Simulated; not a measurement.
# Relaxation around Sr on the Mg site in MgO

Sr on the Mg site in MgO, a crystal with space group Fm3̄m: charge state +1, in a supercell of 54 atoms whose total spin moment was set to 1 μB. The atoms were relaxed with r²SCAN.

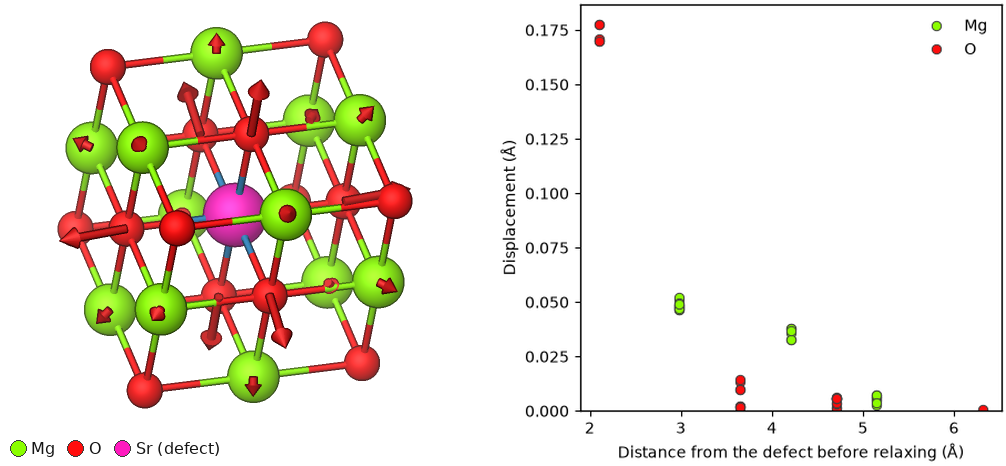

Left: the surroundings of the defect before relaxing, with arrows 8 times as long as the displacements. Right: how far each other atom moves.

The nearest neighbours of the Sr atom are six O. Their distance from it grows from 2.10 to 2.28 Å on average. The largest displacement of another atom is 0.18 Å; beyond 4.5 Å, half the shortest distance between a defect and its periodic image, no atom moves by more than 0.01 Å.

The run (relaxation of atoms, r2SCAN, spin-polarised, SrMg26O27, 54 atoms, charge +1, k-mesh 1×1×1, cutoff 500 eV) took 2.8 min on 4 threads of Arm Neoverse V2, shared host.
